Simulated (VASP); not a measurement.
# A VASP study of Sb2Se3 (Antimonselite) (PBEsol + D3(BJ)): structure first, properties next

What structure and properties does PBEsol + D3(BJ) give Sb2Se3 (Antimonselite), and how near are they to the measured ones? The steps: first try, relaxing cell and atoms (PBEsol + D3(BJ)), second relaxation, density, ELF and potential (PBEsol + D3(BJ)), band structure (PBEsol + D3(BJ)), density of states (PBEsol + D3(BJ)), optical spectrum (PBEsol + D3(BJ)) and bands along the symmetry lines (TB-mBJ). The start is a cell from a database of measured crystal structures.

Program: VASP 6.6.1. Level of theory: PBEsol with D3(BJ); plane waves and PAW (Sb, Se), in the first sound run; inputs show where later runs differ. Results are calculated unless marked as measured.

**Measured values to reproduce.**

For Sb2Se3, orthorhombic (single crystal; values given with literature citations), “Excitonic and electronic transitions in Me–Sb2Se3 structures” (2020, pmc:7372245) quotes earlier work: lattice constant a (a, Pnma setting) 11.6901 Å [Value carries literature citations although described as XRD result; measurement …]; lattice constant c (c, Pnma setting) 11.4894 Å [Value carries literature citations although described as XRD result; measurement …].

Report form: the programs' logs are mostly left out.

## 1. Starting point

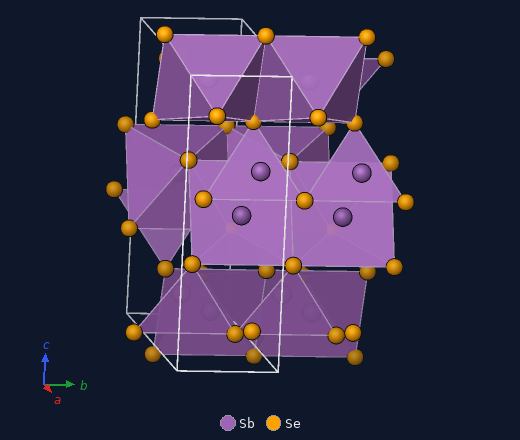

Start, viewed slightly off an axis; antimony purple, selenium orange. 1×2×1 cells are drawn. Bonds to atoms that aren't drawn are left out. Some periodic images of atoms are drawn too.

## 2. First try

This run is made with a changed input; what comes of it follows.

INCAR reads:

```
SYSTEM = Sb2Se3
PREC = Accurate
ENCUT = 400
EDIFF = 1E-06
NELM = 98
ISMEAR = 0
SIGMA = 0.05
LREAL = .FALSE.
ALGO = Normal
GGA = PS
IVDW = 12
NBANDS = 76
LORBIT = 11
LWAVE = .FALSE.
LCHARG = .FALSE.
KPAR = 2
NCORE = 4
IBRION = 2
NSW = 30
ISIF = 3
EDIFFG = -0.01
IMIX = 1
AMIX = 1.5
BMIX = 1E-04
```

POSCAR reads:

```
Sb2Se3
1.0
   11.7700000000      0.0000000000      0.0000000000
    0.0000000000      3.9620000000      0.0000000000
    0.0000000000      0.0000000000     11.6200000000
Sb Se
8 12
Direct
    0.0305000000      0.2500000000      0.3280000000
    0.9695000000      0.7500000000      0.6720000000
    0.4695000000      0.7500000000      0.8280000000
    0.5305000000      0.2500000000      0.1720000000
    0.1478000000      0.7500000000      0.0397000000
    0.8522000000      0.2500000000      0.9603000000
    0.3522000000      0.2500000000      0.5397000000
    0.6478000000      0.7500000000      0.4603000000
    0.0534000000      0.2500000000      0.8732000000
    0.9466000000      0.7500000000      0.1268000000
    0.4466000000      0.7500000000      0.3732000000
    0.5534000000      0.2500000000      0.6268000000
    0.1302000000      0.7500000000      0.4434000000
    0.8698000000      0.2500000000      0.5566000000
    0.3698000000      0.2500000000      0.9434000000
    0.6302000000      0.7500000000      0.0566000000
    0.2132000000      0.2500000000      0.1935000000
    0.7868000000      0.7500000000      0.8065000000
    0.2868000000      0.7500000000      0.6935000000
    0.7132000000      0.2500000000      0.3065000000
```

KPOINTS reads:

```
Automatic mesh
0
Gamma
2 6 2
0 0 0
```

Potentials, in the order of the species: Sb and Se (PBE family, release 64).

Run with:

```console
$ mpirun -np 8 vasp_std
```

The job ended after 4.1 min (8 MPI ranks of AMD EPYC 7R43, shared host; peak memory 2.2 GiB).

The run was stopped at its time limit, by a STOPCAR file.

The fault in the input: mixing far too strong (IMIX = 1, AMIX = 1.5 and BMIX = 0.0001). Lower AMIX to 0.4 or under and return to the default mixer.

## 3. Relaxing cell and atoms (PBEsol + D3(BJ))

Properties are meant for the cell that this level of theory prefers, so cell and atoms are relaxed first (ISIF = 3) until forces and stress are small; EDIFFG sets the threshold.

INCAR: that of step 2 with these lines changed.

```diff
@@ -4,3 +4,3 @@
 EDIFF = 1E-06
-NELM = 98
+NELM = 100
 ISMEAR = 0
@@ -18,7 +18,4 @@
 IBRION = 2
-NSW = 30
+NSW = 60
 ISIF = 3
 EDIFFG = -0.01
-IMIX = 1
-AMIX = 1.5
-BMIX = 1E-04
```

POSCAR is that of step 2.

KPOINTS is that of step 2.

Run with:

```console
$ mpirun -np 8 vasp_std
```

Wall time 14 min (8 MPI ranks); peak memory 2.4 GiB; 1.9 h of CPU time.

The gap is read on the k-mesh alone, so it is an upper bound where the band edges lie off the mesh. The PAW data sets were made with PBE, which is usual practice but a small mismatch for other functionals. After so large a change of volume the plane waves of the start cell no longer fit, so the final stress carries a basis-set error. The run keeps the 8 symmetry operations of its start, so it cannot find a distortion of lower symmetry.

Relaxation path (22 of 27):

| step | energy less that of the first step (eV) | largest force (eV/Å) | pressure (GPa) | volume (Å³) |
| --- | --- | --- | --- | --- |
| 1 | 0.0000 | 0.3996 | -1.58 | 541.87 |
| 2 | -0.2272 | 0.5191 | 0.17 | 521.17 |
| 3 | -0.2578 | 0.5872 | 1.26 | 510.40 |
| 5 | -0.4857 | 0.2966 | 0.06 | 499.63 |
| 6 | -0.4879 | 0.2817 | 0.14 | 500.57 |
| 7 | -0.5296 | 0.1937 | -0.08 | 501.07 |
| 8 | -0.5632 | 0.1890 | -0.50 | 502.13 |
| 10 | -0.5874 | 0.1732 | 0.30 | 496.12 |
| 11 | -0.6015 | 0.1396 | 0.00 | 497.04 |
| 12 | -0.6027 | 0.1390 | -0.12 | 497.41 |
| 13 | -0.6114 | 0.1058 | -0.07 | 496.47 |
| 15 | -0.6288 | 0.0721 | -0.04 | 494.17 |
| 16 | -0.6335 | 0.0607 | -0.19 | 494.13 |
| 17 | -0.6333 | 0.0950 | 0.40 | 490.14 |
| 18 | -0.6359 | 0.0613 | 0.10 | 492.17 |
| 20 | -0.6382 | 0.0607 | -0.02 | 492.60 |
| 21 | -0.6401 | 0.0321 | -0.02 | 492.43 |
| 22 | -0.6402 | 0.0394 | -0.02 | 492.39 |
| 23 | -0.6411 | 0.0274 | 0.03 | 491.99 |
| 25 | -0.6411 | 0.0310 | -0.16 | 492.95 |
| 26 | -0.6416 | 0.0147 | -0.03 | 492.18 |
| 27 | -0.6418 | 0.0078 | -0.01 | 492.15 |

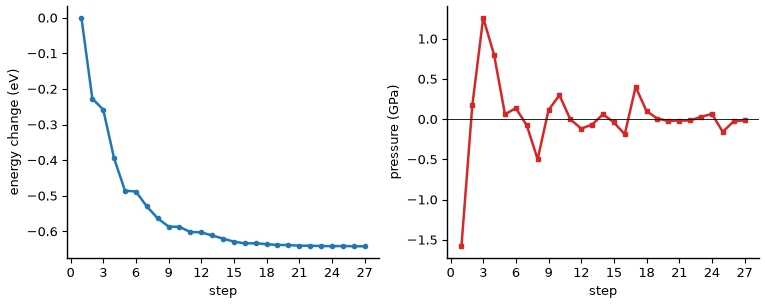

Energy and pressure along the relaxation.

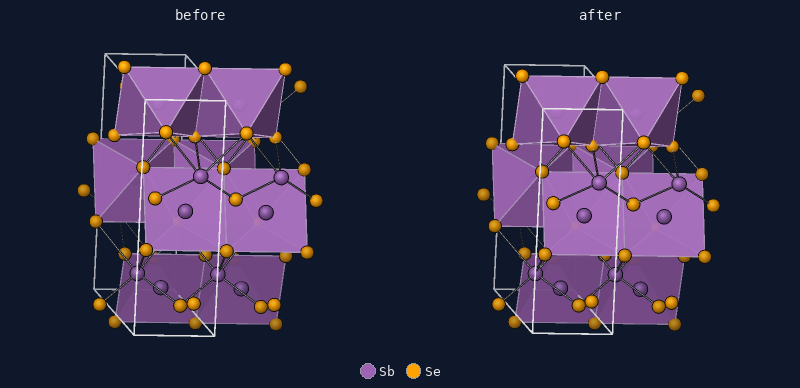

Before and after, at one scale. Bonds to atoms that aren't drawn are left out.

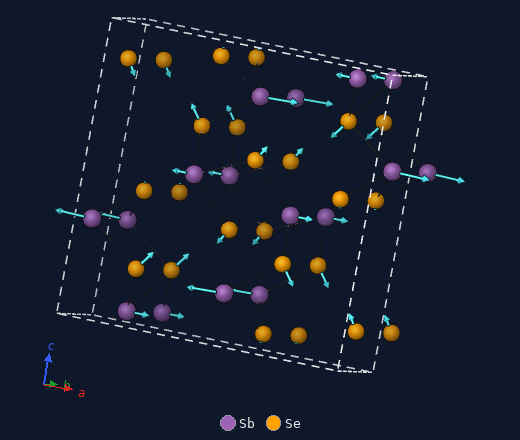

Displacements in the relaxation, exaggerated, measured against the changing cell; the longest in the cell stands for 0.22 Å. Bonds to atoms that aren't drawn are left out. 1×2×1 cells are drawn.

| conventional cell, symmetrised | before | after | change |
| --- | --- | --- | --- |
| a (Å) | 11.770 | 11.287 | -4.1 % |
| b (Å) | 3.962 | 3.935 | -0.7 % |
| c (Å) | 11.620 | 11.083 | -4.6 % |
| volume (Å³/atom) | 27.09 | 24.61 | -9.2 % |

The atoms that moved most (Å, as changes of fractional coordinates times the final cell):

| atom | dx | dy | dz | length |
| --- | --- | --- | --- | --- |
| Sb4 | -0.222 | 0.000 | -0.006 | 0.222 |
| Sb2 | 0.222 | 0.000 | -0.006 | 0.222 |
| Sb3 | 0.222 | 0.000 | 0.006 | 0.222 |
| Sb1 | -0.222 | 0.000 | 0.006 | 0.222 |
| Se20 | 0.078 | 0.000 | -0.102 | 0.129 |
| Se18 | -0.078 | 0.000 | -0.102 | 0.129 |
| Se17 | 0.078 | 0.000 | 0.102 | 0.129 |
| Se19 | -0.078 | 0.000 | 0.102 | 0.129 |

Final coordinates:

```xyz
20
Lattice="11.2866 0.0000 0.0000 0.0000 3.9345 0.0000 0.0000 0.0000 11.0826" Properties=species:S:1:pos:R:3 pbc="T T T"
Sb    0.1223    0.9836    3.6413
Sb   11.1642    2.9509    7.4413
Sb    5.5210    2.9509    9.1826
Sb    5.7656    0.9836    1.9000
Sb    1.7835    2.9509    0.4398
Sb    9.5031    0.9836   10.6428
Sb    3.8598    0.9836    5.9811
Sb    7.4268    2.9509    5.1015
Se    0.6497    0.9836    9.6034
Se   10.6368    2.9509    1.4792
Se    4.9936    2.9509    4.0621
Se    6.2930    0.9836    7.0205
Se    1.4672    2.9509    4.9344
Se    9.8194    0.9836    6.1482
Se    4.1761    0.9836   10.4757
Se    7.1105    2.9509    0.6069
Se    2.4845    0.9836    2.2468
Se    8.8021    2.9509    8.8358
Se    3.1588    2.9509    7.7881
Se    8.1277    0.9836    3.2945
```

Numbers from this step:

| Quantity | Value |
| --- | --- |
| electrons | 112 |
| bands | 76 |
| irreducible k-points | 16 |
| symmetry operations | 8 |
| free energy (TOTEN) | -95.4971 eV |
| Fermi energy | 5.887 eV |
| pressure | -0.01239 GPa |
| metallic | no |
| valence top at k | 0, 0, 0 |
| conduction bottom at k | 0, 0, 0 |
| least direct gap at k | 0, 0, 0 |
| SCF cycles over all ionic steps | 192 |
| gap on the k-mesh | 0.7981 eV |
| least direct gap on the k-mesh | 0.7981 eV |

It ends with a largest force of 0.008 eV/Å and a pressure of -0.01 GPa. The volume lies -9.2 % from that of the database's start, which holds the thermal and zero-point expansion of its experiment.

## 4. Second relaxation

The basis stayed that of the start cell while the cell moved. A rerun from the cell reached resets it; the error of the finite cutoff stays.

INCAR is that of step 3.

POSCAR reads:

```
Sb2Se3
1.0
   11.2865728857      0.0000000000      0.0000000000
    0.0000000000      3.9345489666      0.0000000000
    0.0000000000      0.0000000000     11.0825945471
Sb Se
8 12
Direct
    0.0108381039      0.2500000000      0.3285587884
    0.9891618961      0.7500000000      0.6714412116
    0.4891618961      0.7500000000      0.8285587884
    0.5108381039      0.2500000000      0.1714412116
    0.1580206535      0.7500000000      0.0396812602
    0.8419793465      0.2500000000      0.9603187398
    0.3419793465      0.2500000000      0.5396812602
    0.6580206535      0.7500000000      0.4603187398
    0.0575669966      0.2500000000      0.8665282758
    0.9424330034      0.7500000000      0.1334717242
    0.4424330034      0.7500000000      0.3665282758
    0.5575669966      0.2500000000      0.6334717242
    0.1299950235      0.7500000000      0.4452353566
    0.8700049765      0.2500000000      0.5547646434
    0.3700049765      0.2500000000      0.9452353566
    0.6299950235      0.7500000000      0.0547646434
    0.2201244390      0.2500000000      0.2027321866
    0.7798755610      0.7500000000      0.7972678134
    0.2798755610      0.7500000000      0.7027321866
    0.7201244390      0.2500000000      0.2972678134
```

KPOINTS is that of step 3.

Run with:

```console
$ mpirun -np 8 vasp_std
```

Run time: 59 s. Hardware: 8 MPI ranks; peak memory 1.9 GiB; 7.6 min of CPU time.

Little changed from the start: no atom moved by 0.005 Å and no cell edge by 0.1 %.

This step gave:

```yaml
free_energy_toten: -95.4877 eV
fermi_energy: 5.895 eV
pressure: -0.01858 GPa
scf_cycles_over_all_ionic_steps: 14
gap_on_the_k_mesh: 0.7982 eV
least_direct_gap_on_the_k_mesh: 0.7982 eV
```

It ends with a largest force of 0.008 eV/Å and a pressure of -0.02 GPa. The volume moved by under 0.01 %: the run met its threshold at the first step.

## 5. Density, ELF and potential (PBEsol + D3(BJ))

The relaxed cell gets a fresh self-consistent run, on a basis set for its own volume, to fix the density and to check the remaining stress.

INCAR: that of step 4 with these lines changed.

```diff
@@ -14,8 +14,6 @@
 LWAVE = .FALSE.
-LCHARG = .FALSE.
-KPAR = 2
+LCHARG = .TRUE.
 NCORE = 4
-IBRION = 2
-NSW = 60
-ISIF = 3
-EDIFFG = -0.01
+ISIF = 2
+LELF = .TRUE.
+LVHAR = .TRUE.
```

POSCAR is that of step 4.

KPOINTS is that of step 4.

Run with:

```console
$ mpirun -np 8 vasp_std
```

Wall time 64 s (8 MPI ranks); peak memory 1.3 GiB.

Numbers from this step:

* SCF cycles: 14

Valence electrons inside each PAW sphere by angular momentum. Sphere charges, by row:

| atom | s (e) | p (e) | d (e) | tot (e) |
| --- | --- | --- | --- | --- |
| Sb1 | 1.305 | 0.93 | 0.067 | 2.301 |
| Sb2 | 1.305 | 0.93 | 0.067 | 2.301 |
| Sb3 | 1.305 | 0.93 | 0.067 | 2.301 |
| Sb4 | 1.305 | 0.93 | 0.067 | 2.301 |
| Sb5 | 1.294 | 0.945 | 0.065 | 2.304 |
| Sb6 | 1.294 | 0.945 | 0.065 | 2.304 |
| Sb7 | 1.294 | 0.945 | 0.065 | 2.304 |
| Sb8 | 1.294 | 0.945 | 0.065 | 2.304 |
| Se9 | 1.488 | 2.283 | 0.035 | 3.805 |
| Se10 | 1.488 | 2.283 | 0.035 | 3.805 |
| Se11 | 1.488 | 2.283 | 0.035 | 3.805 |
| Se12 | 1.488 | 2.283 | 0.035 | 3.805 |
| Se13 | 1.489 | 2.287 | 0.034 | 3.811 |
| Se14 | 1.489 | 2.287 | 0.034 | 3.811 |
| Se15 | 1.489 | 2.287 | 0.034 | 3.811 |
| Se16 | 1.489 | 2.287 | 0.034 | 3.811 |
| Se17 | 1.491 | 2.275 | 0.035 | 3.801 |
| Se18 | 1.491 | 2.275 | 0.035 | 3.801 |
| Se19 | 1.491 | 2.275 | 0.035 | 3.801 |
| Se20 | 1.491 | 2.275 | 0.035 | 3.801 |

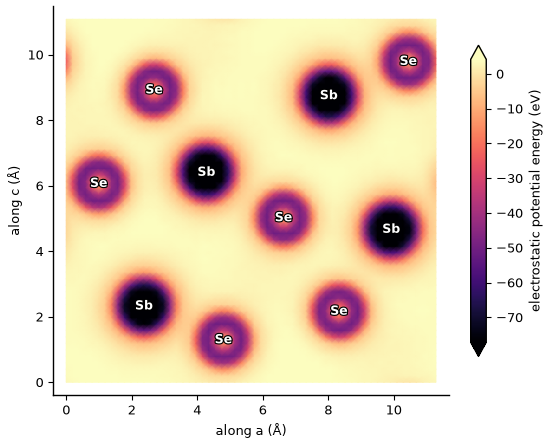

Electrostatic potential energy in the ac plane at fractional y = 0.250, with atoms of Sb and Se within 0.2 Å of it. With pseudopotentials it is smooth inside the atoms' cores, unlike the true potential. The map starts off the cell's origin, so that atoms lie inside it.

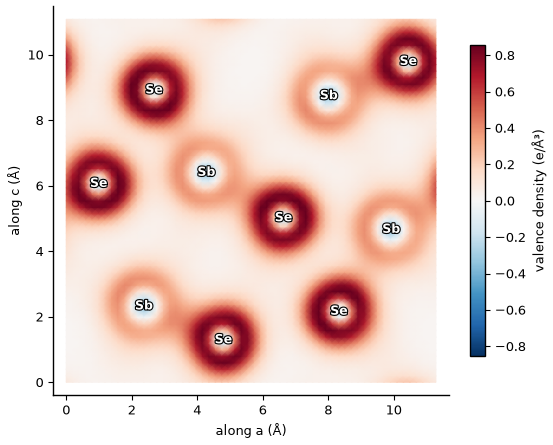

Valence density in the ac plane at fractional y = 0.250, with atoms of Sb and Se within 0.2 Å of it. It is the smooth field of the valence electrons, not physical close to the nuclei. The map starts off the cell's origin, so that atoms lie inside it.

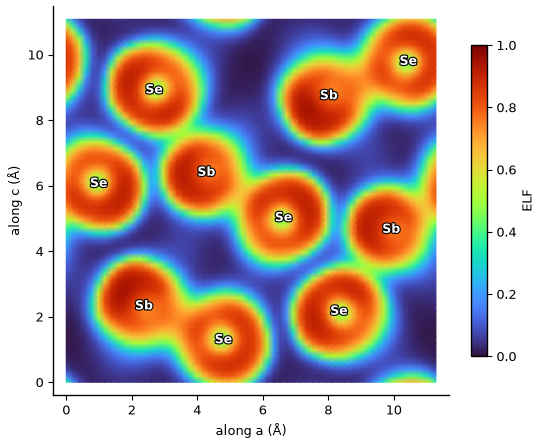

ELF in the ac plane at fractional y = 0.250, with atoms of Sb and Se within 0.2 Å of it. It is the smooth field of the valence electrons, not physical close to the nuclei. The map starts off the cell's origin, so that atoms lie inside it.

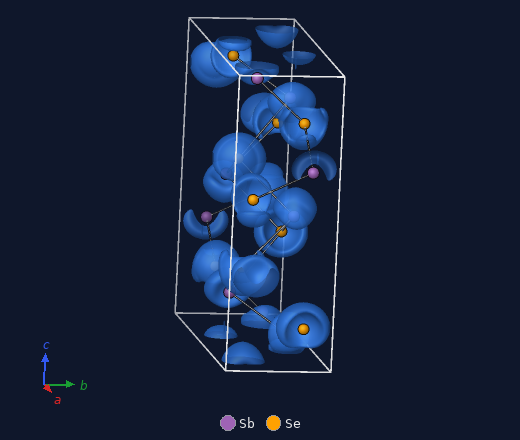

Surface of ELF = 0.85. Bonds to atoms that aren't drawn are left out.

In this run the pressure is -0.02 GPa, small enough to go on.

## 6. Band structure (PBEsol + D3(BJ))

Levels along the symmetry lines show where the bands peak and cross; KPOINTS_OPT computes them in the converged potential.

INCAR reads:

```
SYSTEM = Sb2Se3
PREC = Accurate
ENCUT = 400
EDIFF = 1E-06
NELM = 100
ISMEAR = 0
SIGMA = 0.05
LREAL = .FALSE.
ALGO = Normal
GGA = PS
IVDW = 12
NBANDS = 100
LORBIT = 11
LWAVE = .FALSE.
LCHARG = .FALSE.
KPAR = 2
NCORE = 4
```

POSCAR is that of step 5.

KPOINTS is that of step 5.

KPOINTS_OPT reads:

```
Line mode
12
Line-mode
Reciprocal
  0.00000000   0.00000000   0.00000000 GAMMA
  0.00000000   0.50000000   0.00000000 X

  0.00000000   0.50000000   0.00000000 X
  0.00000000   0.50000000   0.50000000 S

  0.00000000   0.50000000   0.50000000 S
  0.00000000   0.00000000   0.50000000 Y

  0.00000000   0.00000000   0.50000000 Y
  0.00000000   0.00000000   0.00000000 GAMMA

  0.00000000   0.00000000   0.00000000 GAMMA
  0.50000000   0.00000000   0.00000000 Z

  0.50000000   0.00000000   0.00000000 Z
  0.50000000   0.50000000   0.00000000 U

  0.50000000   0.50000000   0.00000000 U
  0.50000000   0.50000000   0.50000000 R

  0.50000000   0.50000000   0.50000000 R
  0.50000000   0.00000000   0.50000000 T

  0.50000000   0.00000000   0.50000000 T
  0.50000000   0.00000000   0.00000000 Z

  0.00000000   0.00000000   0.50000000 Y
  0.50000000   0.00000000   0.50000000 T

  0.50000000   0.50000000   0.00000000 U
  0.00000000   0.50000000   0.00000000 X

  0.00000000   0.50000000   0.50000000 S
  0.50000000   0.50000000   0.50000000 R
```

Run with:

```console
$ mpirun -np 8 vasp_std
```

It took 7.1 min on 8 MPI ranks; peak memory 3 GiB.

Spin-orbit coupling is off here; with elements this heavy it splits and shifts levels by tenths of an eV or more.

Numbers from this step:

- bands: 100
- Fermi energy: 5.888 eV
- pressure: -0.01871 GPa
- least gap on mesh and path: 0.5854 eV
- least direct gap on mesh and path: 0.7042 eV
- valence top at k: 0, 0, 0.1818
- conduction bottom at k: 0, 0.1364, 0
- least direct gap at k: 0, 0.09091, 0

The electronic bands at the labelled points (eV, zero at the valence-band top; v1 is the highest filled band, c1 the lowest empty one):

| point | v4 | v3 | v2 | v1 | c1 | c2 | c3 | c4 |
| --- | --- | --- | --- | --- | --- | --- | --- | --- |
| Γ | -0.67 | -0.32 | -0.17 | -0.15 | 0.65 | 1.08 | 1.18 | 1.43 |
| X | -0.88 | -0.88 | -0.28 | -0.28 | 1.07 | 1.07 | 1.49 | 1.49 |
| S | -0.88 | -0.88 | -0.72 | -0.72 | 1.04 | 1.04 | 1.38 | 1.38 |
| Y | -0.48 | -0.48 | -0.34 | -0.34 | 0.83 | 0.83 | 1.48 | 1.48 |
| Γ | -0.67 | -0.32 | -0.17 | -0.15 | 0.65 | 1.08 | 1.18 | 1.43 |
| Z | -0.35 | -0.35 | -0.16 | -0.16 | 0.92 | 0.92 | 1.10 | 1.10 |
| U | -0.52 | -0.52 | -0.52 | -0.52 | 1.56 | 1.56 | 1.56 | 1.56 |
| R | -1.05 | -1.05 | -1.05 | -1.05 | 1.30 | 1.30 | 1.30 | 1.30 |
| T | -0.61 | -0.61 | -0.47 | -0.47 | 0.87 | 0.87 | 1.56 | 1.56 |
| Z | -0.35 | -0.35 | -0.16 | -0.16 | 0.92 | 0.92 | 1.10 | 1.10 |
| jump to Y | -0.48 | -0.48 | -0.34 | -0.34 | 0.83 | 0.83 | 1.48 | 1.48 |
| T | -0.61 | -0.61 | -0.47 | -0.47 | 0.87 | 0.87 | 1.56 | 1.56 |
| jump to U | -0.52 | -0.52 | -0.52 | -0.52 | 1.56 | 1.56 | 1.56 | 1.56 |
| X | -0.88 | -0.88 | -0.28 | -0.28 | 1.07 | 1.07 | 1.49 | 1.49 |
| jump to S | -0.88 | -0.88 | -0.72 | -0.72 | 1.04 | 1.04 | 1.38 | 1.38 |
| R | -1.05 | -1.05 | -1.05 | -1.05 | 1.30 | 1.30 | 1.30 | 1.30 |

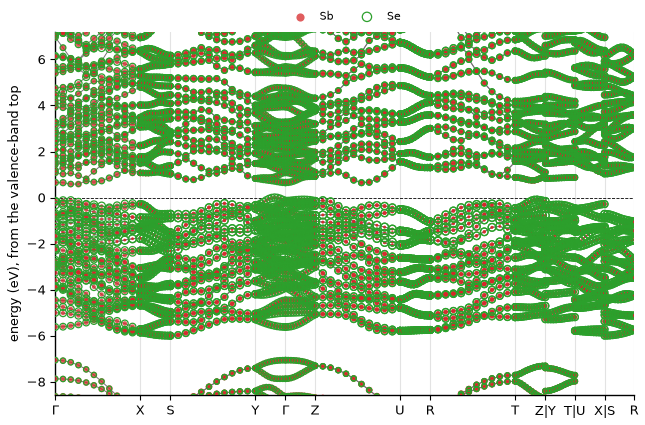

Electronic bands along the path; dots are coloured as in the legend, and their area grows with the weight.

The path lowers the gap by 0.21 eV against the mesh alone, so a band edge lies off the mesh.

[end of part 1 of 2]

[Lines on the potential files, build, host, timing and source positions are cut from VASP's logs without a mark.]

[Logs are printed without paths, hosts, clocks, repeated set-up lines and the standing remarks that a program may print on its own settings, such as how far it seeks lower states.]

[Hosts, paths, dates, database ids (printed as entryN), source tags and the programs' standing remarks are cut or masked in the printed files.]

[A measured line is paired with the nearest computed mode of its activity, which favours agreement.]

[In band tables of VASP the shares of atoms and orbitals are scaled to a sum of 1 inside the atoms' spheres.]
